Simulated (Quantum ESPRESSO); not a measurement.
# Neighbours in HgF₂, shell by shell

HgF₂ (space group Fm3̄m, No. 225), a = 5.531 Å. This is the relaxed structure, by PBEsol in Quantum ESPRESSO.

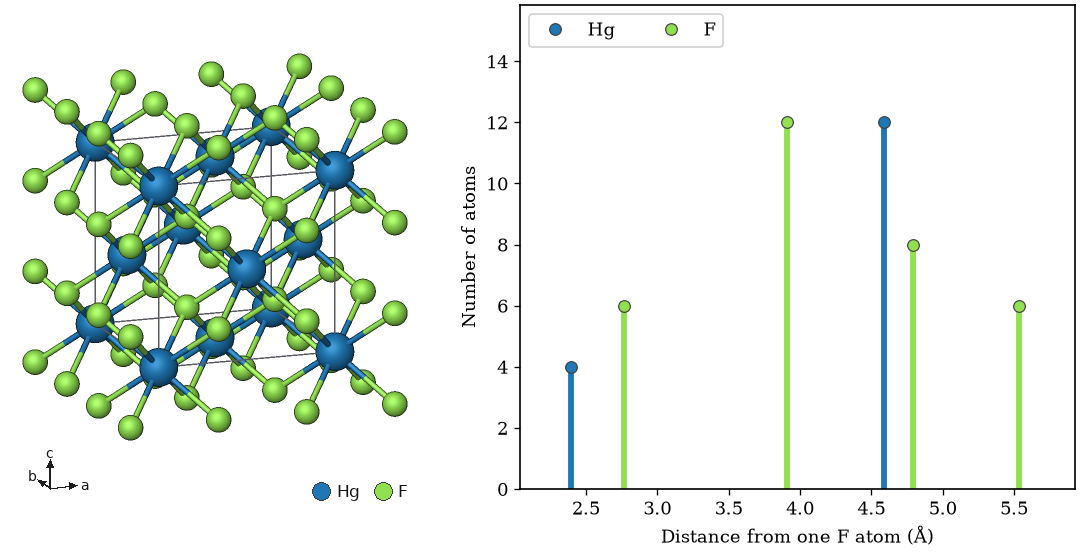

Counting outward from one F, the atoms come in shells: 4 Hg at 2.40 Å, 6 F at 2.77 Å, 12 F at 3.91 Å and 12 Hg at 4.59 Å. These are the distances at which a pair distribution function of the crystal peaks. The nearest other F atoms lie 2.77 Å away, 1.15 times as far as the first shell.

```
distance (Å)  element  atoms
       2.395       Hg      4
       2.766        F      6
       3.911        F     12
       4.586       Hg     12
       4.790        F      8
       5.531        F      6
```

Cost of the run (Quantum ESPRESSO's pw.x, cell relaxation, PBEsol, HgF2, 3 atoms, k-mesh 8×8×8, cutoff 1142.9 eV): 43 s of wall time on 4 MPI ranks of Arm Neoverse V1, shared host.

[This study's Quantum ESPRESSO runs used version 7.5.]
